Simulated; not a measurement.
The structure in question:

```
Si Ge
1.0
     3.89366    0.00000    0.00000
    -1.94683    3.37201    0.00000
     0.00000    0.00000    6.43417
Si Ge
2 2
Direct
  0.66667 0.33333 0.87447
  0.33333 0.66667 0.37447
  0.66667 0.33333 0.50053
  0.33333 0.66667 0.00053
```

> Summarise the structure in words.

The stoichiometry is SiGe. Space group: P6_3mc (No. 186). Lattice: primitive hexagonal. The structure is of the kind named wurtzite. In the cell are 2 Si, 2 Ge, which makes 2 formula units. Around each Si lie four Ge in a tetrahedral arrangement at 2.39 to 2.41 Å. The neighbours of Ge are four Si in a tetrahedral arrangement at 2.39 to 2.41 Å. The bonds build a three-dimensional framework.

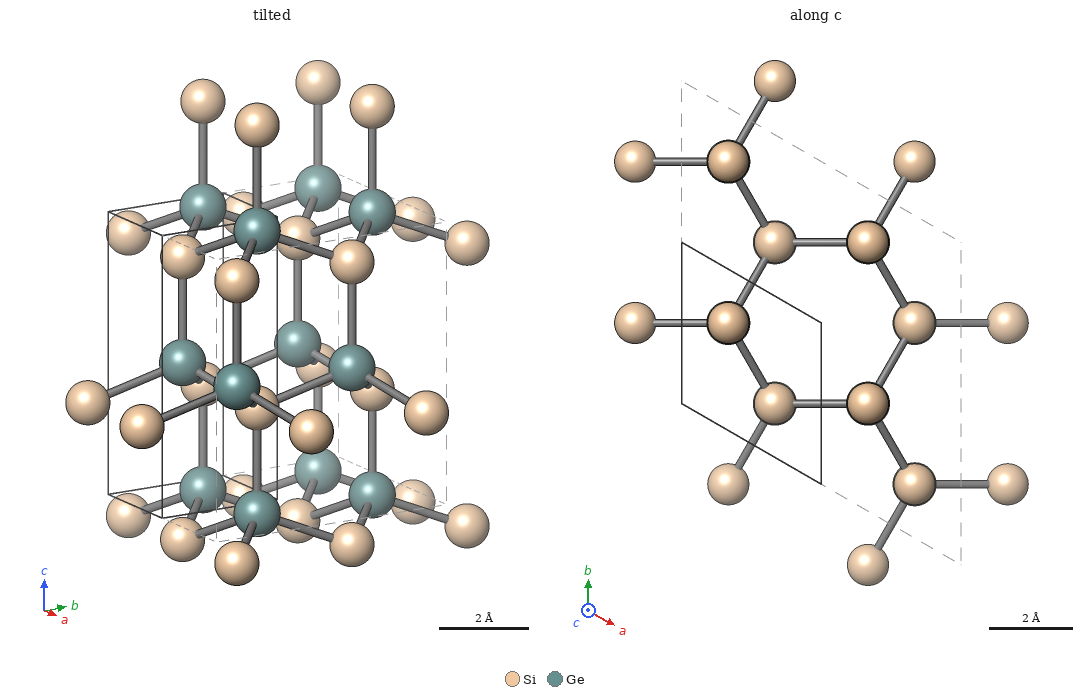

Shown here is a ball-and-stick view of the crystal, taken slightly off an axis and along the c axis. A 2×2×1 array of cells is drawn; the conventional unit cell has the solid edges. A few atoms beyond the faces are included.

Origin of the cell: a structure listed in the Materials Project. It was relaxed with DFT PBE, scalar-relativistic, plane waves, PAW under a constraint or pressure on the cell, so some stress remains.

Cost: the PBE cell relaxation behind this (4 atoms in its input) took 18 s of wall time on one thread of AMD EPYC 9R45 (Zen 5), with a peak memory of 0.48 GiB. Launch command: `dft run input.yaml --threads 1 --pin off --max-ram 3072MiB --backend cpu --events-out ev --progress --plain --runs-dir out`. The host was shared with other jobs. The program was a development build.
